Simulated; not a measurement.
**RbCl (Fm-3m): lattice thermal conductivity**

Wanted: κ(T), lifetimes and mean free paths for RbCl.

Experimental results on record:
- thermal conductivity 2.8 W/m/K near room temperature (given in “Combining the AFLOW GIBBS and Elastic Libraries to efficiently and robustly screen thermo-mechanical properties of solids”, 2017, arXiv:1611.05714)

Program: an electronic-structure code. Level of theory: DFT LDA, scalar-relativistic, plane waves, PAW; PAW set soft_1. Results are calculated unless marked as measured.

The database entry behind the starting cell differs from later determinations by our own check (about 0.5 % short), so it need not match the best structure at ambient conditions.

## (1) The structure

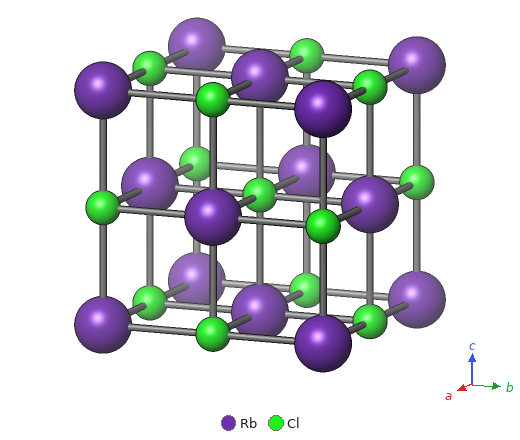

The starting structure, seen slightly off an axis (rubidium purple, chlorine green). This picture shows the conventional cell, with its axes. Some periodic images of atoms are drawn too.

## (2) A first coarse run

A cheap single point shows whether the cell is a metal or an insulator and how far it is from rest; that sets the k-mesh and the occupations of what follows.

input.yaml

```yaml
crystal:
  lattice:
    - [0.0, 3.274, 3.274]
    - [3.274, 0.0, 3.274]
    - [3.274, 3.274, 0.0]
  atoms:
    - { symbol: Rb, position: [0.0, 0.0, 0.0] }
    - { symbol: Cl, position: [0.5, 0.5, 0.5] }
kpoints:
  mp_grid: { grid: [6, 6, 6] }
hamiltonian:
  xc: lda
  pseudopotentials: { kind: paw, paw: { folder: soft_1 }, xc_functional: pbe }
scf:
  occupations: { method: gaussian, width: 0.1 }
  lower_state_search: "off"
output:
  forces: true
  stress: true
  eigenvalues: true
```

The run is started by

```
$ dft run input.yaml --threads 18 --pin off --max-ram 92160MiB --backend cuda --events-out ev --progress --plain --runs-dir out
```

Numbers of over 12 decimals in the logs are rounded to 6 here.

What it wrote:

```text
Engine: dft, aarch64-unknown-linux-gnu
Pseudopotentials: kind: paw
Pseudopotential: Rb, paw, valence charge 9, recommended cutoff 420 eV (normal), soft_1/Rb.paw
Pseudopotential: Cl, paw, valence charge 7, recommended cutoff 420 eV (normal), soft_1/Cl.paw
Functional definition: SPW92
  exchange = slater_x
  correlation = pw_c
device memory: the entry about to start is reckoned to put 0.7 GiB on a device that reports 182.5 GiB free
GPU FFT provider: cuFFT
GPU libraries: cuBLAS 13.8.1, cuFFT 12.4.0, cuSOLVER 12.3.2
GPU matrix products: emulated (plane waves: as basis.precision tells), large ones in fixed point in workspaces of 1.00 GiB
Crystal: 2 atoms, lattice volume = 70.189 Å³
Basis set: ecut = 420 eV, 1363 PW (Γ)
Bands: 12, of which v1, the nominal top of the filled ones, is band 8 counted from 1 (7 counted from 0)
Symmetry: 48 space group operations
Space group: Fm-3m (ITA 225), of the structure as read, at distance tolerance 4.1e-5 Å
k-points: 16 of 216
Non-local potential: Rb, projectors of the file, l = 0: 3, l = 1: 2, l = 2: 2
Non-local potential: Cl, projectors of the file, l = 0: 2, l = 1: 2, l = 2: 1
PAW form: soft (Blöchl's): semilocal exchange-correlation on the pseudo side does not see the compensation charge
PAW frozen core: Rb, regenerated for the run's functional, and the local potential with it (the file was generated under x = pbe(κ = 0.804, μ = 0.219515), c = pbe(β = 0.066725))
PAW frozen core: Cl, regenerated for the run's functional, and the local potential with it (the file was generated under x = pbe(κ = 0.804, μ = 0.219515), c = pbe(β = 0.066725))
PAW one-centre angular grid: Rb, 110 points (default); XC on 64 Gauss nodes
PAW one-centre angular grid: Cl, 110 points (default); XC on 64 Gauss nodes
Initial density: superposition of atomic densities (chi_scale 0.1, normalization cell, long waves kept (reshape's long-wave potential 0.00 eV rms))
Initial wavefunctions: pseudopotential atomic-orbital guess
GPU buffer pool allocated for 32768 grid points (all kernels)
GPU transforms: local potential and band sums: pruned to the plane-wave sphere, on 30×32×32
Functional: x = slater, c = lda
SCF iter   1: F=—  HF=-4219.559949 eV  |F-HF|=—  |Δ(HF+E_count)|=         —  Δρ=4.07e-2  dr2=2.12e0  ethr=3.10e-3  ⟨swp⟩=7.7  Hψ=1365  notcnv=0
preconditioner: auto → none  [insulator: Δε(μ)=3.363 eV  Ē_g=13.368 eV  σ=0.100 eV  W_gap=1.00  n_scr=14 (ndim 8)  ℏωp=16.6 eV  f_vac=0.000  D(μ)=0.00/eV (n_scr^D=0)  ε∞_Penn≈2.5]
SCF iter   2: F=—  HF=-4218.798931 eV  |F-HF|=—  |Δ(HF+E_count)|=   7.61e-1  Δρ=1.26e-2  dr2=1.79e-1  ethr=3.10e-3  ⟨swp⟩=3.6  Hψ=584  notcnv=0
SCF iter   3: F=—  HF=-4218.743781 eV  |F-HF|=—  |Δ(HF+E_count)|=   5.51e-2  Δρ=3.53e-3  dr2=1.25e-2  ethr=1.12e-3  ⟨swp⟩=2.4  Hψ=327  notcnv=0
SCF iter   4: F=—  HF=-4218.744032 eV  |F-HF|=—  |Δ(HF+E_count)|=   2.51e-4  Δρ=1.12e-3  dr2=7.78e-4  ethr=7.84e-5  ⟨swp⟩=2.0  Hψ=428  notcnv=0
SCF iter   5: F=—  HF=-4218.744318 eV  |F-HF|=—  |Δ(HF+E_count)|=   2.86e-4  Δρ=1.05e-4  dr2=1.37e-5  ethr=4.86e-6  ⟨swp⟩=1.5  Hψ=226  notcnv=0
SCF iter   6: F=—  HF=-4218.744314 eV  |F-HF|=—  |Δ(HF+E_count)|=   3.97e-6  Δρ=3.18e-5  dr2=7.00e-7  ethr=8.58e-8  ⟨swp⟩=2.0  Hψ=315  notcnv=0
SCF iter   7: F=-4218.744314 eV  HF=-4218.744314 eV  |F-HF|=7.57e-9  |Δ(HF+E_count)|=   2.44e-7  Δρ=4.20e-6  dr2=1.00e-8  ethr=6.25e-10  ⟨swp⟩=7.9  Hψ=1299  notcnv=0
SCF 1 converged in 7 iterations: F = -4218.744314 eV  dr2 = 1.00e-8
  greatest PAW one-centre occupation: 0.973 electrons in one spin orbital (limit 2), on the Rb atom at site 0 (counted from 0), in its partial waves of l = 0
SCF converged after 7 iterations
Free energy (F): -4218.744314 eV
Harris-Foulkes:  -4218.744314 eV  (|F-HF|=7.57e-9)
Internal energy: -4218.744314 eV  (E = F + TS)
E sigma→0 (E₀):  -4218.744314 eV
Fermi energy:    3.138467 eV
--- Per-component energies (eV) ---
  E_band       = -107.870080
  E_kinetic    = 334.234391
  E_local      = -804.756915  (includes V_loc(G=0)·N_el)
  E_nonlocal   = 224.673213
  E_hartree    = 215.334126
  E_xc         = -229.362373
  E_vxc        = -245.405792  (∫ρ·V_xc dr)
  E_paw        = -3152.989783  (= ΣΔE_a)
  E_vpaw       = -47.285079  (= ΣTr[D̂ρ^β])
  E_aug_tail   = 0.000093  (compensation charges beyond the density's cutoff)
  E_ewald      = -806.338818
  E_core_change = 0.461751  (= ΣΔE_core)
  E_smearing   = -0.000000  (= −TS)
  E_closure    = 0.000000  (closes the sum)
  Σ components = -4218.744314   (vs F -4218.744314, Δ=0.00e0)
--- Forces (eV/Å), atoms counted from 1 ---
  atom   1  Rb    -0.00000000    -0.00000000     0.00000000
  atom   2  Cl     0.00000000    -0.00000000     0.00000000
  max |Σ_I F_I| component: 1.10e-24 eV/Å
--- Stress (GPa, compression-positive) ---
       -1.406007       0.000000       0.000000
        0.000000      -1.406007       0.000000
        0.000000      -0.000000      -1.406007
  P = ⅓ Tr σ = -1.4060 GPa (-14.060 kbar)
--- Band table (eV; the first three rows and the last of 16) ---
  k-point 0: bands = [... 4 lower, -7.0295, 0.8390, 0.8390, 0.8390, 5.4355, 8.5563, 8.5563, 8.5563]
  k-point 1: bands = [... 4 lower, -7.0224, 0.5488, 0.7406, 0.7406, 6.0886, 8.3541, 8.9097, 8.9097]
  k-point 2: bands = [... 4 lower, -7.0088, 0.0820, 0.5558, 0.5558, 7.4550, 8.3354, 9.8903, 9.8903]
  k-point 15: bands = [... 4 lower, -7.0488, 0.4459, 0.5357, 0.6492, 7.3977, 9.0774, 9.3753, 10.4766]
```

Wall time 4.2 s (1 × NVIDIA GB200 with 18 threads of Arm Neoverse V2, shared host); peak memory 1 GiB.

Reading the cycles: dr2 is the Hartree energy of the density residual (eV), the measure of convergence; HF is the Harris–Foulkes estimate of the energy, which meets the free energy F at convergence.

This step gave:

| Quantity | Value |
| --- | --- |
| pressure | -1.406 GPa |
| gap on the k-mesh | 4.597 eV |
| volume per atom | 35.09 Å³/atom |

The start is under -1.4 GPa at this level and looks like an insulator or semiconductor on this mesh.

## (3) Relaxation

Phonons are second derivatives about a minimum, so cell and atoms are relaxed first, inside the symmetry of the start.

input.yaml: that of step 2 with these lines changed.

```diff
@@ -14,3 +14,3 @@
 scf:
-  occupations: { method: gaussian, width: 0.1 }
+  occupations: { method: gaussian, width: 0.02 }
   lower_state_search: "off"
@@ -20 +20,6 @@
   eigenvalues: true
+relax:
+  adjacent_minimum: "off"
+  f_tol: 0.005
+  max_steps: 80
+  cell: { stress_tol: 0.05 }
```

What it wrote:

```text
[...]
Crystal: 2 atoms, lattice volume = 70.189 Å³
Basis set: ecut = 420 eV, 1363 PW (Γ)
Bands: 12, of which v1, the nominal top of the filled ones, is band 8 counted from 1 (7 counted from 0)
Symmetry: 48 space group operations
[...]
k-points: 16 of 216
[...]
SCF iter   1: F=—  HF=-4219.559893 eV  |F-HF|=—  |Δ(HF+E_count)|=         —  Δρ=4.07e-2  dr2=2.12e0  ethr=3.10e-3  ⟨swp⟩=8.2  Hψ=1410  notcnv=0
[...]
SCF iter   2: F=—  HF=-4218.798859 eV  |F-HF|=—  |Δ(HF+E_count)|=   7.61e-1  Δρ=1.26e-2  dr2=1.79e-1  ethr=3.10e-3  ⟨swp⟩=3.6  Hψ=584  notcnv=0
[...]
SCF iter   7: F=-4218.744314 eV  HF=-4218.744314 eV  |F-HF|=7.66e-9  |Δ(HF+E_count)|=   2.38e-7  Δρ=4.25e-6  dr2=1.02e-8  ethr=6.25e-10  ⟨swp⟩=7.4  Hψ=1252  notcnv=0
SCF 1 converged in 7 iterations: F = -4218.744314 eV  dr2 = 1.02e-8
[...]
relax step   1: F+E_penalty+E_count = -4218.74431422 eV  Δ(F+E_penalty+E_count) = +0.000e0 eV  max|allowed force component| = 7.669e-25 eV/Å  Δτ_max = 0.0000 Å  P = -1.406 GPa  Ω = 70.189 Å³  (7 SCF iters, dr2 threshold 1.00e-7 eV, accepted)
[...]
Crystal: 2 atoms, lattice volume = 67.241 Å³
[...]
iter 1 solved again at ethr=8.60e-6 eV; its pass at ethr=3.10e-3 eV (dr2=1.38e-3 eV) is discarded
[...]
SCF iter   2: F=—  HF=-4218.764258 eV  |F-HF|=—  |Δ(HF+E_count)|=   5.88e-4  Δρ=5.01e-4  dr2=1.44e-4  ethr=8.60e-6  ⟨swp⟩=3.2  Hψ=376  notcnv=0
[...]
SCF iter   5: F=-4218.764217 eV  HF=-4218.764217 eV  |F-HF|=1.93e-8  |Δ(HF+E_count)|=   3.32e-8  Δρ=6.09e-6  dr2=3.17e-8  ethr=1.25e-9  ⟨swp⟩=7.0  Hψ=1109  notcnv=0
SCF 2 converged in 5 iterations: F = -4218.764217 eV  dr2 = 3.17e-8
relax step   2: F+E_penalty+E_count = -4218.76421679 eV  Δ(F+E_penalty+E_count) = -1.990e-2 eV  max|allowed force component| = 2.240e-25 eV/Å  Δτ_max = 0.0000 Å  P = -0.718 GPa  Ω = 67.241 Å³  energy of the carried Pulay correction = +6.572e-5 eV  (5 SCF iters, dr2 threshold 2.00e-7 eV, accepted)
[...]
Crystal: 2 atoms, lattice volume = 64.418 Å³
Basis set: ecut = 420 eV, 1243 PW (Γ)
[...]
SCF iter   5: F=-4218.769636 eV  HF=-4218.769636 eV  |F-HF|=9.57e-9  |Δ(HF+E_count)|=   2.54e-7  Δρ=1.14e-5  dr2=1.01e-7  ethr=1.25e-9  ⟨swp⟩=4.5  Hψ=1303  notcnv=0
SCF 3 converged in 5 iterations: F = -4218.769636 eV  dr2 = 1.01e-7
[...]
relax step   3: F+E_penalty+E_count = -4218.76963642 eV  Δ(F+E_penalty+E_count) = -5.420e-3 eV  max|allowed force component| = 1.516e-24 eV/Å  Δτ_max = 0.0000 Å  P = +0.149 GPa  Ω = 64.418 Å³  energy of the carried Pulay correction = +1.314e-4 eV  (5 SCF iters, dr2 threshold 2.00e-7 eV, accepted)
[...]
relax step   4: F+E_penalty+E_count = -4218.76982812 eV  Δ(F+E_penalty+E_count) = -1.917e-4 eV  max|allowed force component| = 3.231e-26 eV/Å  Δτ_max = 0.0000 Å  P = +0.004 GPa  Ω = 64.841 Å³  energy of the carried Pulay correction = +1.214e-4 eV  (5 SCF iters, dr2 threshold 5.59e-8 eV, accepted)
[...]
SCF iter   1: F=—  HF=-4218.769716 eV  |F-HF|=—  |Δ(HF+E_count)|=         —  Δρ=4.33e-5  dr2=1.49e-7  ethr=4.36e-8  ⟨swp⟩=5.2  Hψ=2206  notcnv=0
[...]
SCF iter   2: F=—  HF=-4218.769714 eV  |F-HF|=—  |Δ(HF+E_count)|=   1.87e-6  Δρ=2.12e-5  dr2=3.44e-8  ethr=9.29e-10  ⟨swp⟩=2.5  Hψ=311  notcnv=0
[...]
SCF iter   4: F=-4218.769714 eV  HF=-4218.769714 eV  |F-HF|=2.73e-12  |Δ(HF+E_count)|=   1.50e-9  Δρ=3.04e-7  dr2=1.35e-11  ethr=1.00e-12  ⟨swp⟩=6.6  Hψ=1267  notcnv=0
SCF 5 converged in 4 iterations: F = -4218.769714 eV  dr2 = 1.35e-11
relax step   5: F+E_penalty+E_count = -4218.76971429 eV  Δ(F+E_penalty+E_count) = +1.138e-4 eV  max|allowed force component| = 7.068e-28 eV/Å  Δτ_max = 0.0000 Å  P = +0.004 GPa  Ω = 64.841 Å³  stress off target by 3.51e-3 GPa  SCF on the basis re-selected at this cell (its energy is not comparable with the rows above)  (4 SCF iters)
basis re-selected at this cell: Δ(F+E_penalty+E_count) = +1.138e-4 eV, ΔP = -0.001 GPa vs the last step (what re-selecting the basis moved, of the pressure what is left beyond the Pulay correction that the steps carried, after the strain that the cell walked since its last selection, with what the two solves' SCF thresholds leave and, on support functions, any second-order correction that the steps lacked; it is no m [...]
SCF converged after 4 iterations
Free energy (F): -4218.769714 eV
[...]
Internal energy: -4218.769714 eV  (E = F + TS)
E sigma→0 (E₀):  -4218.769714 eV
Fermi energy:    3.832439 eV
[...]
--- Stress (GPa, compression-positive) ---
        0.003507      -0.000000      -0.000000
       -0.000000       0.003507      -0.000000
       -0.000000      -0.000000       0.003507
  P = ⅓ Tr σ = 0.0035 GPa (0.035 kbar)
--- Band table (eV; the first three rows and the last of 16) ---
  k-point 0: bands = [... 4 lower, -6.2928, 1.4072, 1.4072, 1.4072, 6.2576, 9.1518, 9.1518, 9.1518]
  k-point 1: bands = [... 4 lower, -6.2789, 1.0751, 1.2860, 1.2860, 6.9644, 8.9613, 9.5343, 9.5343]
  k-point 2: bands = [... 4 lower, -6.2519, 0.5436, 1.0608, 1.0608, 8.3815, 9.0333, 10.6031, 10.6031]
  k-point 15: bands = [... 4 lower, -6.3125, 0.9536, 1.1201, 1.2267, 7.9635, 9.8637, 10.3418, 11.4110]
--- Relaxed structure (4 steps of the walk, 4 accepted, 1 SCFs on fresh bases) ---
  F+E_penalty+E_count = -4218.76971429 eV   max|allowed force component| = 7.068e-28 eV/Å   (the final SCF, on the basis selected at the relaxed cell)
  cell:  # Å, volume = 64.8413 Å³
    - [0, 3.188653, 3.188653]
    - [3.188653, 0, 3.188653]
    - [3.188653, 3.188653, 0]
  atoms:
    - { symbol: Rb, position: [0, 0, 0] }
    - { symbol: Cl, position: [0.5, 0.5, 0.5] }
```

Wall time 4.7 s (1 × NVIDIA GB200 with 18 threads); peak memory 1 GiB.

Relaxation path:

```
step  energy less that of the first step (eV)  largest force component (eV/Å)  pressure (GPa)  volume (Å³)
   1                                   0.0000                          0.0000           -1.41        70.19
   2                                  -0.0199                          0.0000           -0.72        67.24
   3                                  -0.0253                          0.0000            0.15        64.42
   4                                  -0.0255                          0.0000            0.00        64.84
  5*                                  -0.0254                          0.0000            0.00        64.84
```

Relaxation steps marked * repeat the geometry before them on a plane-wave basis chosen anew for their cell, so energy and pressure can jump there.

Forces are held to the 48 operations that the run works with; a distortion that breaks them can't arise in this run.

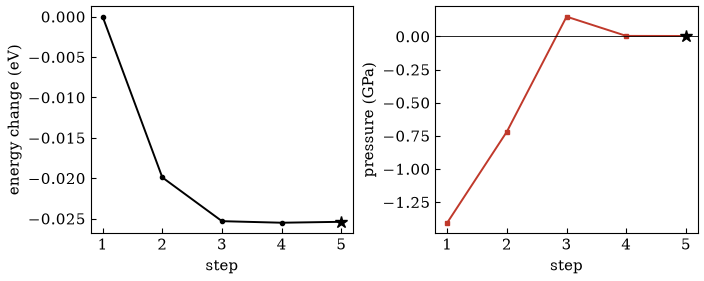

Energy and pressure along the relaxation. Stars mark steps on a basis chosen anew.

```
conventional cell, symmetrised  before  after  change
                         a (Å)   6.548  6.377  -2.6 %
                         b (Å)   6.548  6.377  -2.6 %
                         c (Å)   6.548  6.377  -2.6 %
              volume (Å³/atom)   35.09  32.42  -7.6 %
```

Final coordinates:

```cif
data_structure
_symmetry_space_group_name_H-M 'P 1'
_symmetry_Int_Tables_number 1
_cell_length_a 4.5094
_cell_length_b 4.5094
_cell_length_c 4.5094
_cell_angle_alpha 60.000
_cell_angle_beta 60.000
_cell_angle_gamma 60.000
_cell_volume 64.84
loop_
_atom_site_label
_atom_site_type_symbol
_atom_site_fract_x
_atom_site_fract_y
_atom_site_fract_z
_atom_site_occupancy
Rb1 Rb 0.00000 0.00000 0.00000 1
Cl2 Cl 0.50000 0.50000 0.50000 1
```

This step gave:

- pressure: 0.003507 GPa
- gap on the k-mesh: 4.850 eV
- volume per atom: 32.42 Å³/atom

The relaxation ends with a pressure of 0.00 GPa.

## (4) Relaxing to small residual forces and stress

The thresholds are tightened for a last relaxation ahead of the phonons, and where mesh or smearing change with them the cell follows.

input.yaml, the sections that differ from step 3:

```yaml
crystal:
  lattice:
    - [0.0, 3.1886530744, 3.1886530744]
    - [3.1886530744, 0.0, 3.1886530744]
    - [3.1886530744, 3.1886530744, 0.0]
  atoms:
    - { symbol: Rb, position: [0.0, 0.0, 0.0] }
    - { symbol: Cl, position: [0.5, 0.5, 0.5] }
scf:
  occupations: { method: fixed }
  lower_state_search: "off"
relax:
  adjacent_minimum: "off"
  f_tol: 0.001
  max_steps: 60
  cell: { stress_tol: 0.01 }
# kpoints, hamiltonian, output: as in step 3
```

What it wrote:

```text
[...]
GPU FFT provider: cuFFT
GPU libraries: cuBLAS 13.8.1, cuFFT 12.4.0, cuSOLVER 12.3.2
[...]
Crystal: 2 atoms, lattice volume = 64.841 Å³
Basis set: ecut = 420 eV, 1243 PW (Γ)
Bands: 12, of which v1, the nominal top of the filled ones, is band 8 counted from 1 (7 counted from 0)
Symmetry: 48 space group operations
[...]
k-points: 16 of 216
[...]
k-point 15: bands = [... 4 lower, -6.3125, 0.9536, 1.1201, 1.2267, 7.9635, 9.8637, 10.3418, 11.4110]
--- Relaxed structure (1 steps of the walk, 1 accepted, 1 SCFs on fresh bases) ---
[...]
cell:  # Å, volume = 64.8413 Å³
    - [0.0, 3.1886530744, 3.1886530744]
    - [3.1886530744, 0.0, 3.1886530744]
    - [3.1886530744, 3.1886530744, 0.0]
  atoms:
    - { symbol: Rb, position: [0.0, 0.0, 0.0] }
    - { symbol: Cl, position: [0.5, 0.5, 0.5] }
[key lines of the parts left out:]
SCF converged after 5 iterations
Free energy (F): -4218.769714 eV
Fermi energy:    1.407204 eV
P = ⅓ Tr σ = 0.0035 GPa (0.035 kbar)
```

Run time: 2.8 s. Hardware: 1 × NVIDIA GB200 with 18 threads; peak memory 1 GiB.

Little changed from the start: no atom moved by 0.005 Å and no cell edge by 0.1 %.

Numbers from this step:

| Quantity | Value |
| --- | --- |
| pressure | 0.003506 GPa |

The residual pressure is 0.0035 GPa, small enough for phonons.

(Continued in part 2 of 3.)

[Logs are printed without paths, hosts, clocks, repeated set-up lines and the standing remarks that a program may print on its own settings, such as how far it seeks lower states.]

[Hosts, paths, dates, database ids (printed as entryN), source tags and the programs' standing remarks are cut or masked in the printed files.]

[A step with changed settings may run another functional than the one named; its input shows which.]
